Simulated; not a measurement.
# Resistivity of W from phonon scattering

Tungsten (W) in the cubic space group Im3̄m, with a = 3.185 Å. Computed with PBE: phonons by linear response on 8 × 8 × 8 wavevectors and couplings interpolated to a 44 × 44 × 44 mesh, at the computed lattice constants.

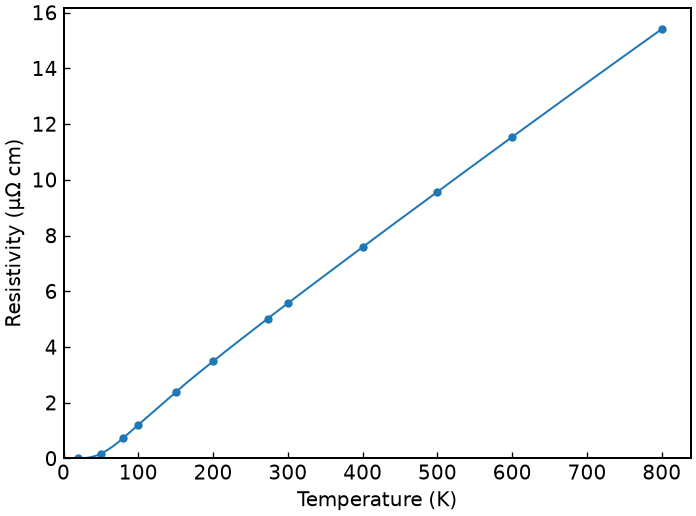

At 300 K scattering by phonons gives 5.57 μΩ cm. The measured resistivity of W is 5.44 μΩ cm, so the calculation is 2 % too high. Above room temperature the resistivity rises as T to the power 1.04, in proportion to T, as the number of phonons does. Between 20 and 50 K the resistivity rises as T to the power 4.8: fewer phonons are excited, and those that are scatter electrons through small angles. Between the two finest meshes of electron states the value at 300 K still changes by 3 %. Impurities, defects and surfaces, which add to the resistivity of a real sample, are left out.

Spin–orbit coupling is left out; with W in the crystal it can change these values noticeably.

Run time: 5.2 min on 1 × NVIDIA GB200 (shared by up to 2 runs) with 16 threads of Arm Neoverse V2, shared host (DFPT phonons and electron-phonon coupling, PBE, W, 1 atom, k-mesh 24×24×24, cutoff 420 eV, q-mesh 8×8×8, dense mesh 44×44×44).
